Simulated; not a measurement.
Geometry relaxation, with input and output: CH$_{6}$FNSSi (part 1 of 2)

CH$_{6}$FNSSi, computed with RKS PBE0-D4/def2-TZVP.

The geometry: PBE-D4/def2-SVP start. Figures and captions count atoms from 1; the log counts them from 0 in places.

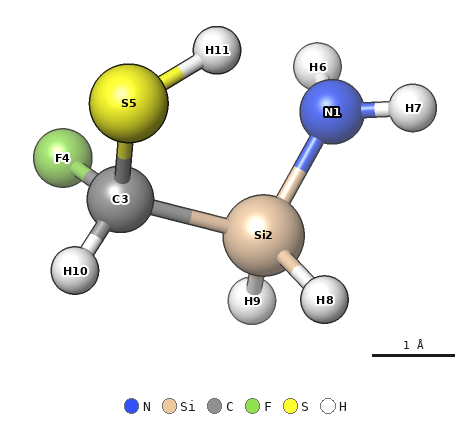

Figure 1. The starting structure (ball-and-stick view, seen at a tilt; atoms are numbered from 1 in the order of the input).

**Key numbers**

- outcome: converged
- total energy: −24045.5914 eV
- mean-field energy: −24045.3696 eV
- dispersion energy: −0.2218 eV
- SCF solution under orbital rotations: stable
- largest force (length of the vector) at the end: 0.002 eV/Å
- dipole moment: 2.69 D
- hardware: 4 threads of Intel Xeon, 15 GiB of memory available, shared host
- wall time: 34 s (CPU time 2.1 min)
- peak memory: 0.6 GiB

**Input file**
```yaml
crystal:
  periodic: [false, false, false]
  atoms:
    - {symbol: N, position_ang: [0.327880, 1.377564, 0.665785]}
    - {symbol: Si, position_ang: [-0.879258, 0.191960, 0.208204]}
    - {symbol: C, position_ang: [0.088876, -1.328035, -0.448349]}
    - {symbol: F, position_ang: [0.640998, -1.983206, 0.669052]}
    - {symbol: S, position_ang: [1.343782, -0.794017, -1.641519]}
    - {symbol: H, position_ang: [0.814033, 1.267506, 1.559889]}
    - {symbol: H, position_ang: [0.135221, 2.365580, 0.487152]}
    - {symbol: H, position_ang: [-1.719074, 0.806440, -0.873871]}
    - {symbol: H, position_ang: [-1.750632, -0.273987, 1.346615]}
    - {symbol: H, position_ang: [-0.555346, -2.055690, -0.990195]}
    - {symbol: H, position_ang: [1.618921, 0.368885, -0.962363]}
basis:
  gaussian: {orbitals: def2-TZVP}
hamiltonian: {xc: pbe0, dispersion: d4}
relax: {f_tol: 0.005, max_steps: 150}
```

Command:
```bash
dft run in.yaml --threads 4 --pin off --events-out ev --progress --plain --max-ram 10444MiB
```

**The program's output**
```
Functional definition: PBE0
  name "PBE0"
  cite "Adamo & Barone, J. Chem. Phys. 110, 6158 (1999) doi:10.1063/1.478522"
  cite "Perdew, Burke & Ernzerhof, Phys. Rev. Lett. 77, 3865 (1996) doi:10.1103/PhysRevLett.77.3865"
  parent pbe
  parameter a = 0.25
  parameter kappa = 0.804
  parameter beta = 0.06672455060314922
  exchange = (1 - a)*pbe_x(kappa = kappa, mu = beta*pi^2/3) + a*exact_x
  correlation = pbe_c(beta = beta)
1294 factors; their error is unknown
mean field evaluation 1: about -24038.3119 eV, gradient 6.1e1 eV
mean field evaluation 2: about -24028.8720 eV, gradient 8.6e1 eV
mean field evaluation 4: about -24045.2053 eV, gradient 3.5e0 eV
mean field evaluation 8: about -24045.2353 eV, gradient 6.9e-2 eV
mean field evaluation 16: about -24045.2990 eV, gradient 1.2e-4 eV
mean field -24045.29895765 eV, -883.6484382047 hartree, gradient 1.3e-5 eV, S^2 0.000000; 0 other end points of the search recorded, 0 dependent functions left out
the calculation of the forces begins
reference -24045.29898852 eV, -883.6484393392 hartree; 29, 29 occupied and 174, 174 virtual orbitals, 1294 factors
relax step   1: F+E_penalty+E_count = -24045.52169140 eV  Δ(F+E_penalty+E_count) = +0.000e0 eV  max|allowed force component| = 7.533e-1 eV/Å  Δτ_max = 0.0000 Å  (28 SCF iters, accepted)
these checks for a lower state are left out or cut short: starts, cluster_reference, orbital_swaps, neighbouring_geometries, increment
1294 factors; their error is unknown
mean field -24045.35190351 eV, -883.6503839292 hartree, gradient 1.6e-5 eV, S^2 0.000000; 0 other end points of the search recorded, 0 dependent functions left out
[... from here on the field's lines of each further geometry are left out, up to the last ...]
relax step   2: F+E_penalty+E_count = -24045.57443185 eV  Δ(F+E_penalty+E_count) = -5.274e-2 eV  max|allowed force component| = 3.410e-1 eV/Å  Δτ_max = 0.0610 Å  (31 SCF iters, accepted)
relax step   3: F+E_penalty+E_count = -24045.58666204 eV  Δ(F+E_penalty+E_count) = -1.223e-2 eV  max|allowed force component| = 9.217e-2 eV/Å  Δτ_max = 0.0372 Å  (31 SCF iters, accepted)
relax step   4: F+E_penalty+E_count = -24045.58813300 eV  Δ(F+E_penalty+E_count) = -1.471e-3 eV  max|allowed force component| = 5.408e-2 eV/Å  Δτ_max = 0.0232 Å  (31 SCF iters, accepted)
relax step   5: F+E_penalty+E_count = -24045.58906438 eV  Δ(F+E_penalty+E_count) = -9.314e-4 eV  max|allowed force component| = 3.451e-2 eV/Å  Δτ_max = 0.0152 Å  (31 SCF iters, accepted)
relax step   6: F+E_penalty+E_count = -24045.58973161 eV  Δ(F+E_penalty+E_count) = -6.672e-4 eV  max|allowed force component| = 6.468e-2 eV/Å  Δτ_max = 0.0274 Å  (31 SCF iters, accepted)
relax step   7: F+E_penalty+E_count = -24045.59012113 eV  Δ(F+E_penalty+E_count) = -3.895e-4 eV  max|allowed force component| = 7.881e-2 eV/Å  Δτ_max = 0.0270 Å  (31 SCF iters, accepted)
relax step   8: F+E_penalty+E_count = -24045.59029397 eV  Δ(F+E_penalty+E_count) = -1.728e-4 eV  max|allowed force component| = 3.078e-2 eV/Å  Δτ_max = 0.0226 Å  (31 SCF iters, accepted)
relax step   9: F+E_penalty+E_count = -24045.59072823 eV  Δ(F+E_penalty+E_count) = -4.343e-4 eV  max|allowed force component| = 2.846e-2 eV/Å  Δτ_max = 0.0282 Å  (31 SCF iters, accepted)
relax step  10: F+E_penalty+E_count = -24045.59096822 eV  Δ(F+E_penalty+E_count) = -2.400e-4 eV  max|allowed force component| = 7.566e-2 eV/Å  Δτ_max = 0.0375 Å  (30 SCF iters, accepted)
relax step  11: F+E_penalty+E_count = -24045.59111188 eV  Δ(F+E_penalty+E_count) = -1.437e-4 eV  max|allowed force component| = 5.012e-2 eV/Å  Δτ_max = 0.0123 Å  (31 SCF iters, accepted)
relax step  12: F+E_penalty+E_count = -24045.59122170 eV  Δ(F+E_penalty+E_count) = -1.098e-4 eV  max|allowed force component| = 1.761e-2 eV/Å  Δτ_max = 0.0185 Å  (31 SCF iters, accepted)
relax step  13: F+E_penalty+E_count = -24045.59126553 eV  Δ(F+E_penalty+E_count) = -4.383e-5 eV  max|allowed force component| = 1.507e-2 eV/Å  Δτ_max = 0.0145 Å  (31 SCF iters, accepted)
relax step  14: F+E_penalty+E_count = -24045.59129261 eV  Δ(F+E_penalty+E_count) = -2.708e-5 eV  max|allowed force component| = 2.743e-2 eV/Å  Δτ_max = 0.0164 Å  (31 SCF iters, accepted)
relax step  15: F+E_penalty+E_count = -24045.59131045 eV  Δ(F+E_penalty+E_count) = -1.784e-5 eV  max|allowed force component| = 2.117e-2 eV/Å  Δτ_max = 0.0044 Å  (32 SCF iters, accepted)
relax step  16: F+E_penalty+E_count = -24045.59132487 eV  Δ(F+E_penalty+E_count) = -1.442e-5 eV  max|allowed force component| = 5.202e-3 eV/Å  Δτ_max = 0.0022 Å  (33 SCF iters, accepted)
relax step  17: F+E_penalty+E_count = -24045.59132156 eV  Δ(F+E_penalty+E_count) = +3.313e-6 eV  max|allowed force component| = 1.201e-2 eV/Å  Δτ_max = 0.0031 Å  (32 SCF iters, rejected (line search))
the calculation of the forces begins
reference -24045.36959720 eV, -883.6510341602 hartree; 29, 29 occupied and 174, 174 virtual orbitals, 1294 factors
relax step  18: F+E_penalty+E_count = -24045.59132928 eV  Δ(F+E_penalty+E_count) = -4.413e-6 eV  max|allowed force component| = 1.543e-3 eV/Å  Δτ_max = 0.0016 Å  (33 SCF iters, accepted)
```

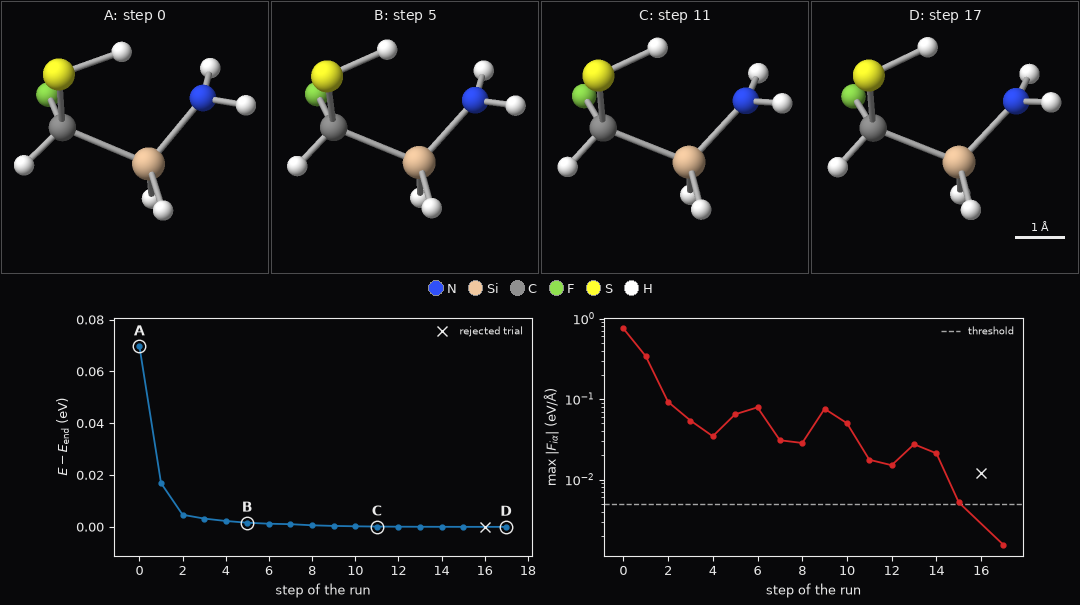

Figure 2. Frames of the relaxation (ball-and-stick view, seen at a tilt) above the curves, on which the letters mark them (the first geometry is step 0 here and step 1 in the log).

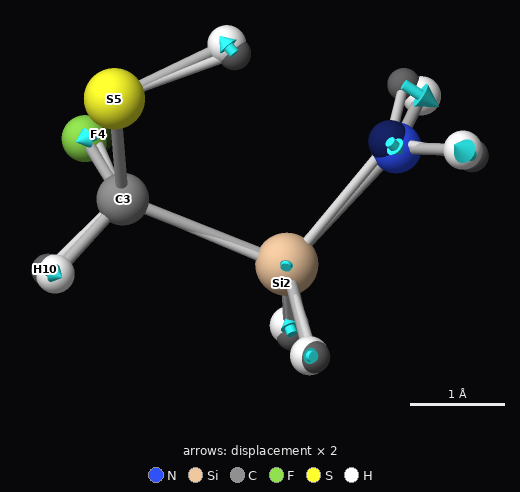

Figure 3. Start (faint) and end (solid) with the displacements as teal arrows, magnified 2 times (ball-and-stick view, seen at a tilt). The two geometries are laid on each other by the best rigid fit. H6 moves most after the best rigid fit: 0.23 Å. Largest moves by element: H 0.23 Å, F 0.12 Å, N 0.11 Å, Si 0.05 Å, C 0.03 Å, S 0.02 Å. Among the contacts that change: N1–Si2 1.753 → 1.714 Å, S5–H11 1.375 → 1.348 Å, C3–S5 1.812 → 1.785 Å, Si2–H9 1.507 → 1.487 Å. Among the angles that change: N1–Si2–C3 106.1° → 110.8°, C3–Si2–H8 111.1° → 107.7°, Si2–N1–H6 118.8° → 122.0°. The energy falls by 0.070 eV in 17 geometry steps. Largest force component: 0.75 eV/Å at the start, 0.0015 eV/Å at the end. The line search rejected the trial step at point 16 (counted from 0) and went back. (Atoms are counted from 1 in the order of the input.)

```
1294 factors; their error is unknown
mean field -24045.36956641 eV, -883.6510330287 hartree, gradient 5.7e-5 eV, S^2 0.000000; 1 other end points of the search recorded, 0 dependent functions left out
the calculation of the forces begins
reference -24045.36959720 eV, -883.6510341602 hartree; 29, 29 occupied and 174, 174 virtual orbitals, 1294 factors
Total energy: -24045.59136007 eV, -883.6591837955 hartree
Atom 0 at     0.248925     1.410973     0.740389 Å, force    -0.000690     0.000628    -0.001160 eV/Å
Atom 1 at    -0.849920     0.190936     0.249423 Å, force    -0.000518    -0.000258     0.000050 eV/Å
Atom 2 at     0.079445    -1.305635    -0.467693 Å, force    -0.001544     0.000294    -0.000099 eV/Å
Atom 3 at     0.625046    -2.058977     0.574792 Å, force     0.000155    -0.000575     0.000078 eV/Å
Atom 4 at     1.320544    -0.795551    -1.645487 Å, force     0.001145     0.000065    -0.000410 eV/Å
Atom 5 at     0.667675     1.414583     1.654877 Å, force     0.000097     0.000626     0.000112 eV/Å
Atom 6 at     0.222503     2.329452     0.333115 Å, force     0.000613    -0.000899     0.000871 eV/Å
Atom 7 at    -1.711439     0.743002    -0.824950 Å, force     0.000097     0.000512     0.000166 eV/Å
Atom 8 at    -1.660256    -0.315302     1.388797 Å, force     0.000441    -0.000440    -0.000286 eV/Å
Atom 9 at    -0.596961    -1.965228    -1.021607 Å, force     0.000496     0.000054     0.000792 eV/Å
Atom 10 at     1.719839     0.294746    -0.961255 Å, force    -0.000293    -0.000008    -0.000113 eV/Å
Dipole moment:    -0.166596     0.520013     0.125871 e Å
```

**Trajectory as extended XYZ (Å, eV, eV/Å), 18 frames, from step=1 to step=18**
```
11
Properties=species:S:1:pos:R:3:forces:R:3 step=1 energy=-24045.52169
N     0.3279    1.3776    0.6658   -0.3057   0.1016   0.3160
Si   -0.8793    0.1920    0.2082    0.3007   0.3152   0.0993
C     0.0889   -1.3280   -0.4483   -0.1594  -0.0301  -0.2668
F     0.6410   -1.9832    0.6691   -0.0936   0.1115  -0.4177
S     1.3438   -0.7940   -1.6415   -0.2424   0.2719   0.7533
H     0.8140    1.2675    1.5599   -0.3247   0.0657  -0.5601
H     0.1352    2.3656    0.4872    0.0953  -0.6354   0.1124
H    -1.7191    0.8064   -0.8739    0.1979  -0.1704   0.2081
H    -1.7506   -0.2740    1.3466    0.2137   0.0942  -0.2527
H    -0.5553   -2.0557   -0.9902    0.3763   0.3398   0.3635
H     1.6189    0.3689   -0.9624   -0.0582  -0.4640  -0.3553
11
Properties=species:S:1:pos:R:3:forces:R:3 step=2 energy=-24045.57443
N     0.3140    1.3873    0.6859   -0.2632  -0.1203   0.0590
Si   -0.8657    0.2009    0.2107    0.2768   0.2083   0.0714
C     0.0835   -1.3161   -0.4481    0.1092   0.0062  -0.1321
F     0.6467   -1.9852    0.6478   -0.0575   0.0370  -0.0933
S     1.3370   -0.8236   -1.6426   -0.1665   0.1883   0.3410
H     0.7782    1.2818    1.5795   -0.0666   0.0044  -0.1585
H     0.1121    2.3623    0.5104    0.0320  -0.1604  -0.0008
H    -1.6908    0.7960   -0.8738    0.0447  -0.0466   0.0465
H    -1.7282   -0.2682    1.3342    0.0374   0.0049  -0.0671
H    -0.5621   -2.0365   -0.9698    0.0823   0.1261   0.0954
H     1.6406    0.3443   -1.0138   -0.0287  -0.2478  -0.1616
11
Properties=species:S:1:pos:R:3:forces:R:3 step=3 energy=-24045.58666
N     0.2997    1.3874    0.6948   -0.0922  -0.0192   0.0352
Si   -0.8570    0.2041    0.2169    0.0650   0.0234  -0.0092
C     0.0865   -1.3050   -0.4439    0.0757   0.0439  -0.0185
F     0.6484   -1.9873    0.6408    0.0099  -0.0091   0.0064
S     1.3206   -0.8226   -1.6446   -0.0421  -0.0492   0.0179
H     0.7646    1.2873    1.5832    0.0383   0.0074   0.0177
H     0.1036    2.3563    0.5047    0.0212   0.0262  -0.0207
H    -1.6770    0.7857   -0.8715   -0.0203   0.0067  -0.0191
H    -1.7214   -0.2772    1.3269   -0.0219  -0.0124   0.0184
H    -0.5711   -2.0103   -0.9582   -0.0314  -0.0257  -0.0335
H     1.6684    0.3246   -1.0287   -0.0022   0.0078   0.0054
11
Properties=species:S:1:pos:R:3:forces:R:3 step=4 energy=-24045.58813
N     0.2905    1.3953    0.7109   -0.0541  -0.0163   0.0172
Si   -0.8511    0.2061    0.2183    0.0032   0.0106   0.0051
C     0.0907   -1.3039   -0.4446    0.0090  -0.0056  -0.0047
F     0.6540   -1.9895    0.6372    0.0104  -0.0047   0.0160
S     1.3171   -0.8371   -1.6534    0.0011   0.0013  -0.0091
H     0.7557    1.2991    1.5997    0.0224   0.0116  -0.0040
H     0.1035    2.3633    0.5066    0.0249   0.0014  -0.0127
H    -1.6712    0.7855   -0.8723   -0.0009   0.0071  -0.0136
H    -1.7225   -0.2817    1.3213   -0.0046  -0.0131   0.0080
H    -0.5740   -2.0062   -0.9555   -0.0323  -0.0154  -0.0070
H     1.6727    0.3123   -1.0479    0.0209   0.0232   0.0048
```
